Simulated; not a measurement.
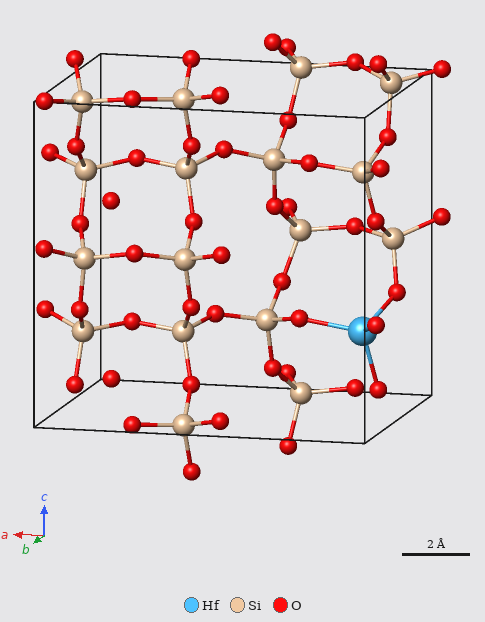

Figure 1. The input geometry (ball-and-stick view of the cell of the calculation, seen at an oblique angle; bonded neighbours outside the cell are drawn too). An atom can appear more than once, as a periodic image. Near neighbours in the periodic cell (some may lie outside the picture): Hf has 4 O at 1.94 Å; Si has 4 O at 1.61 to 1.65 Å; O has 1 Hf at 1.94 Å and 1 Si at 1.61 to 1.63 Å; O has 2 Si at 1.62 to 1.65 Å.

## Run report: HfSi15O32, single-point calculation (part 1 of 2)

- system: HfSi15O32 (defect cell, 48 atoms in the cell)
- method: DFT PBE, scalar-relativistic, plane waves, PAW, spin-polarised

The structure derives from an entry of the Crystallography Open Database.

## Input file
```yaml
crystal:
  lattice:
    - [10.217, 0.0, 0.0]
    - [0.0, 7.9579, 0.0]
    - [0.0, 0.0, 9.913]
  atoms:
    - { symbol: Hf, position: [0.1246095775, 0.4152925019, 0.2522782854] }
    - { symbol: Si, position: [0.5840332504, 0.8196197708, 0.0012747307] }
    - { symbol: Si, position: [0.1262134904, 0.3964776493, 0.7377618618] }
    - { symbol: Si, position: [0.5814404773, 0.8143455159, 0.5088275479] }
    - { symbol: Si, position: [0.3745010618, 0.0985351885, 0.0030426248] }
    - { symbol: Si, position: [0.3773555377, 0.0924423337, 0.5024151227] }
    - { symbol: Si, position: [0.9091405207, 0.7161079754, 0.2587532611] }
    - { symbol: Si, position: [0.9097619888, 0.6705288764, 0.7468670516] }
    - { symbol: Si, position: [0.4352644696, 0.3109023487, 0.2562645731] }
    - { symbol: Si, position: [0.8726795469, 0.907112625, -0.006761853] }
    - { symbol: Si, position: [0.4119961211, 0.3174650882, 0.7507009982] }
    - { symbol: Si, position: [0.8658504541, 0.9071732702, 0.51210087] }
    - { symbol: Si, position: [0.0856128774, 0.1820922413, -0.0173275531] }
    - { symbol: Si, position: [0.0826592095, 0.1664845117, 0.5020975616] }
    - { symbol: Si, position: [0.6295578736, 0.600990226, 0.254852548] }
    - { symbol: Si, position: [0.6215824692, 0.5920897251, 0.7542847567] }
    - { symbol: O, position: [0.0609760345, 0.2163075092, 0.3452537552] }
    - { symbol: O, position: [0.593560318, 0.6580643032, 0.1015245942] }
    - { symbol: O, position: [0.0861824099, 0.2286133306, 0.8227989804] }
    - { symbol: O, position: [0.5890959775, 0.6442387549, 0.5994673984] }
    - { symbol: O, position: [0.4298733099, 0.247854983, 0.0998779519] }
    - { symbol: O, position: [0.4234294537, 0.2489504188, 0.596978299] }
    - { symbol: O, position: [0.8852546894, 0.8829249812, 0.3501804749] }
    - { symbol: O, position: [0.9060462421, 0.8359031365, 0.8433689746] }
    - { symbol: O, position: [0.4233823057, 0.1424210019, 0.3498449403] }
    - { symbol: O, position: [0.9229857618, 0.7681009766, 0.1011606095] }
    - { symbol: O, position: [0.4020780467, 0.1535581716, 0.8478640458] }
    - { symbol: O, position: [0.9129730947, 0.7372377347, 0.5912858941] }
    - { symbol: O, position: [0.0884838567, 0.3580629798, 0.0659097768] }
    - { symbol: O, position: [0.0985697491, 0.3472054162, 0.5805113751] }
    - { symbol: O, position: [0.5749056772, 0.7498547936, 0.3531380079] }
    - { symbol: O, position: [0.574113453, 0.7479794324, 0.8483270322] }
    - { symbol: O, position: [0.3115228363, 0.4341395206, 0.2851865294] }
    - { symbol: O, position: [0.7152158228, 0.9381120455, 0.0132487803] }
    - { symbol: O, position: [0.281423816, 0.4369404236, 0.7638461467] }
    - { symbol: O, position: [0.7090427206, 0.9353321873, 0.5388724913] }
    - { symbol: O, position: [0.2163043727, 0.0710698558, 0.0229323035] }
    - { symbol: O, position: [0.2196045241, 0.0601576874, 0.5172626177] }
    - { symbol: O, position: [0.7874142684, 0.5835946419, 0.2746535912] }
    - { symbol: O, position: [0.7784031051, 0.556923006, 0.7728524426] }
    - { symbol: O, position: [0.4519500779, -0.0750770223, 0.035334516] }
    - { symbol: O, position: [0.0418093696, 0.6239177739, 0.3056082278] }
    - { symbol: O, position: [0.4494668014, -0.0815811181, 0.5442960835] }
    - { symbol: O, position: [0.0400941035, 0.5603595201, 0.7775925109] }
    - { symbol: O, position: [-0.0485037322, 0.0813330422, 0.0165410945] }
    - { symbol: O, position: [-0.0441212819, 0.0650237955, 0.5601982937] }
    - { symbol: O, position: [0.5695021436, 0.4152990182, 0.2841403751] }
    - { symbol: O, position: [0.5422734599, 0.4220109064, 0.7911044892] }
magnetization:
  spin_polarized: true
basis:
  ecutwfc: 420
  fft_grid_basis: typed
kpoints:
  mp_grid: { grid: [1, 2, 1] }
hamiltonian:
  xc: pbe
  pseudopotentials: { kind: paw }
scf:
  occupations: { method: gaussian, width: 0.05 }
  n_extra_bands: 18
output:
  forces: true
  stress: false
  eigenvalues: true
  bader: false
  write_density: false
  volumetric_format: npy
  populations: true
  band_densities: [{ e_range: [-3.4, -2.79] }, { e_range: [2.79, 3.4] }]
  dos:
    e_range: [-30, 8]
    de: 0.02
    method: { smearing: { sigma: 0.03, scheme: gaussian } }
    projected: { site_lists: { Hf: [Hf], O: [O], Si: [Si] } }
checkpoint:
  read: start.run
  write: ck
  compress: false
  write_wavefunctions: false
  write_every: 100000
```

Launch command:
```bash
dft run input.yaml --threads 4 --pin off --max-ram 10240MiB --backend cpu --events-out ev --progress --plain --runs-dir out
```

## What the program printed
```
Warning: checkpoint.read: spin seed differs: saved 5a5ec42f104a…, current 083a080d8c0e…; the loaded state replaces the seed-built initial guess (but the starting_ns of a DFT+U solve that opens without the state's occupation matrices), so the run may converge into the producing seed's basin, or, where the symmetry group that follows from this deck's starting moments and starting_ns does not hold the saved magnetisation, lose that magnetisation at its first build. Where atoms have moved since the state was saved, this difference can also decide whether moments are moved with them. A self-consistent run of this deck without the state starts from its starting moments and, under a DFT+U term, its starting_ns
scf.n_extra_bands = 18 over 139 filled bands (N_el = 278.0): the run solves 157 bands
Engine: dft, aarch64-unknown-linux-gnu
Pseudopotentials: kind: paw
Pseudopotential: Hf, paw, valence charge 26, recommended cutoff 420 eV (normal), Hf.paw
Pseudopotential: Si, paw, valence charge 4, recommended cutoff 420 eV (normal), Si.paw
Pseudopotential: O, paw, valence charge 6, recommended cutoff 420 eV (normal), O.paw
Functional definition: PBE
  parameter kappa = 0.804
  parameter beta = 0.06672455060314922
  exchange = pbe_x(kappa = kappa, mu = beta*pi^2/3)
  correlation = pbe_c(beta = beta)
Crystal: 48 atoms, lattice volume = 805.985 Å³
Basis set: ecut = 420 eV, 15793 PW (Γ), exchange–correlation on 144×108×144 points (8 copies of the dense FFT grid, shifted against one another)
Bands: 157, of which v1, the nominal top of the filled ones, is band 139 counted from 1 (138 counted from 0)
Symmetry: 1 space group operations
Space group: P1 (ITA 1), of the structure as read, at distance tolerance 9.3e-5 Å
k-points: 2
Non-local potential: Hf, projectors of the file, l = 0: 3, l = 1: 2, l = 2: 2, l = 3: 3
Non-local potential: Si, projectors of the file, l = 0: 2, l = 1: 2, l = 2: 2
Non-local potential: O, projectors of the file, l = 0: 2, l = 1: 2, l = 2: 1
PAW form: soft (Blöchl's): semilocal exchange-correlation on the pseudo side does not see the compensation charge
PAW one-centre angular grid: Hf, 590 points (default); XC on 64 Gauss nodes
PAW one-centre angular grid: Si, 110 points (default); XC on 64 Gauss nodes
PAW one-centre angular grid: O, 110 points (default); XC on 64 Gauss nodes
Initial density: read from a saved state, or passed on in memory by an earlier SCF of this step, an earlier step, the calling program or the single point that the run made first
Stability of the state it starts from, as read at its close in the collinear treatment: not read negative (Ritz values of 1 − χ₀K, real part plus size of imaginary part, from 1.0 to 1.1, by its mixing steps under no symmetry); its run was given moments
Initial wavefunctions: pseudopotential atomic-orbital guess
Functional: x = pbe(κ = 0.804, μ = 0.2195149727645171), c = pbe(β = 0.06672455060314922)
iter 1 solved again at ethr=6.96e-7 eV; its pass at ethr=3.10e-3 eV (dr2=1.93e-3 eV) is discarded
SCF iter   1: F=—  HF=-43471.150502 eV  |F-HF|=—  |Δ(HF+E_count)|=         —  Δρ=2.21e-6 (↑2.20e-6 ↓2.21e-6)  dr2=1.05e-7  dr2_m=4.91e-13  M=0.000 μB ∫|m|=0.000 μB  β_m=0.30  ethr=6.96e-7  ⟨swp⟩=4.0  Hψ=4628  notcnv=0
eigensolver tolerance schedule: the retry pair's looser diagonalisation over-reported the residual by 18433.77 of it (diagonalisation noise at an unbounded share of the residual, at the tolerance the schedule requests for it); recorded, not acted on — ethr = c·dr2/N_el stays at c = 1.0e-1
preconditioner: auto → Resta (q_TF=auto, 2.285 Å⁻¹)  ε∞=3.2  [insulator: Δε(μ)=5.604 eV  Ē_g=14.625 eV  σ=0.050 eV  W_gap=1.00  n_scr=160 (ndim 8)  ℏωp=21.5 eV  f_vac=0.309  D(μ)=0.00/eV (n_scr^D=0)  ε∞_Penn≈3.2]
spin=Collinear: Resta preconditioning applied to the charge; magnetization (m = ρ↑ − ρ↓) channel mixes plain (no charge-response kernel on spin).
SCF iter   2: F=—  HF=-43471.151261 eV  |F-HF|=—  |Δ(HF+E_count)|=   7.59e-4  Δρ=1.23e-6 (↑1.23e-6 ↓1.23e-6)  dr2=3.52e-8  dr2_m=1.94e-13  M=0.000 μB ∫|m|=0.000 μB  β_m=0.26  ethr=3.60e-11  ⟨swp⟩=7.5  Hψ=3910  notcnv=0
SCF iter   3: F=-43471.151261 eV  HF=-43471.151261 eV  |F-HF|=1.28e-8  |Δ(HF+E_count)|=   6.37e-9  Δρ=7.60e-7 (↑7.60e-7 ↓7.59e-7)  dr2=1.49e-8  dr2_m=1.47e-13  M=0.000 μB ∫|m|=0.000 μB  ethr=1.27e-11  ⟨swp⟩=2.0  Hψ=1406  notcnv=0
SCF 1 converged in 3 iterations: F = -43471.151261 eV  dr2 = 1.49e-8
  greatest PAW one-centre occupation: 0.999 electrons in one spin orbital (limit 2), on the Hf atom at site 0 (counted from 0), in its partial waves of l = 0
SCF converged after 3 iterations
Magnetization: 0.0000 μB (139.0000 up, 139.0000 down)
Absolute magnetization: 0.0000 μB (∫|ρ↑−ρ↓|, with the PAW one-centre terms)
Spin contamination: 0.0000 ħ² per cell (⟨S²⟩ above its minimum at these occupations)
Per-site moments (μB) at R_I (Å): [(8.723439779758789e-9, 0.7989597030907434), (5.467883418958615e-10, 0.6694795728783707), (7.082584713705575e-11, 0.6690787134841587), (5.1403702884899e-10, 0.6686651452669311), (3.800755833078809e-10, 0.6699040007915386), (4.2034751377787383e-10, 0.6693465343185439), (3.145452069924547e-9, 0.6640203652079288), (1.024212739144466e-9, 0.6695434392377991), (1.72597040703385e-9, 0.6705331047769307), (1.275866228582092e-9, 0.6681999481272247), (1.8700659981522582e-11, 0.668232066241876), (6.737800329215506e-10, 0.6716698017833871), (3.839645694158956e-9, 0.6693813136164369), (3.412694009719469e-9, 0.668155821886919), (5.098363402106096e-10, 0.6707935595254814), (3.507997064581794e-10, 0.6679047123407785), (-4.144396589119316e-8, 0.668155821886919), (-5.734563635821307e-10, 0.6714941563897722), (3.440396804147207e-9, 0.6713444596368443), (-3.2720938901910425e-9, 0.6699420816880868), (3.4827551224316048e-9, 0.6719462958743223), (-1.743478305248156e-9, 0.6693507254987542), (4.757475322565676e-9, 0.6706467872486678), (-3.968746200540435e-9, 0.6708050388154783), (4.951447540435673e-9, 0.6736220620840229), (1.1420896487089436e-9, 0.6691815512519698), (-1.8395739538798221e-9, 0.669907458286154), (-2.124221199710686e-9, 0.6729576345095779), (-3.891278558970461e-8, 0.6705763077678835), (1.922486597646047e-9, 0.6732030086578071), (-1.6972325950027123e-9, 0.6714726436838696), (-2.361824332001973e-9, 0.6694795728783707), (-3.050270035250347e-8, 0.6705331047769307), (-4.962257227986547e-9, 0.6763571788829056), (-2.006174796364335e-9, 0.6759532165869969), (-6.895183909395082e-9, 0.6762212486859772), (6.949150443804564e-10, 0.6776883170334304), (-2.1255066648948442e-9, 0.6759693731964386), (1.0259110062914602e-9, 0.6726250878772682), (-3.5638112158041904e-9, 0.6752107222618412), (-5.409340778473791e-9, 0.6698982027476553), (-3.5063932270104236e-8, 0.6640203652079288), (-3.202876555338312e-9, 0.6686651452669311), (-3.8274650098152435e-9, 0.6690787134841587), (1.8203780486416654e-10, 0.6681999481272247), (7.379350434122481e-10, 0.6716698017833871), (1.0123809770084155e-9, 0.6707935595254814), (-7.939910642687155e-9, 0.6679047123407785)]
Free energy (F): -43471.151261 eV
Harris-Foulkes:  -43471.151261 eV  (|F-HF|=1.28e-8)
Internal energy: -43471.151261 eV  (E = F + TS)
E sigma→0 (E₀):  -43471.151261 eV
Fermi energy:    3.132243 eV
--- Per-component energies (eV) ---
  E_band       = -2017.437146
  E_kinetic    = 6794.530810
  E_local      = -31604.094217  (includes V_loc(G=0)·N_el)
  E_nonlocal   = 653.050368
  E_hartree    = 12970.113146
  E_xc         = -3508.509572
  E_vxc        = -4006.483095  (∫ρ·V_xc dr)
  E_paw        = -19709.536139  (= ΣΔE_a)
  E_vpaw       = 205.263077  (= ΣTr[D̂ρ^β])
  E_aug_tail   = 0.082256  (compensation charges beyond the density's cutoff)
  E_ewald      = -9066.787914
  E_smearing   = -0.000000  (= −TS)
  E_closure    = -0.000000  (closes the sum)
  Σ components = -43471.151261   (vs F -43471.151261, Δ=0.00e0)
```

Cost: the run behind this (48 atoms in its input, 3 SCF iterations) took 56 s (wall time) on 4 threads of Arm Neoverse V2, with a peak memory of 2.5 GiB. The host was shared, and the program was a development build.
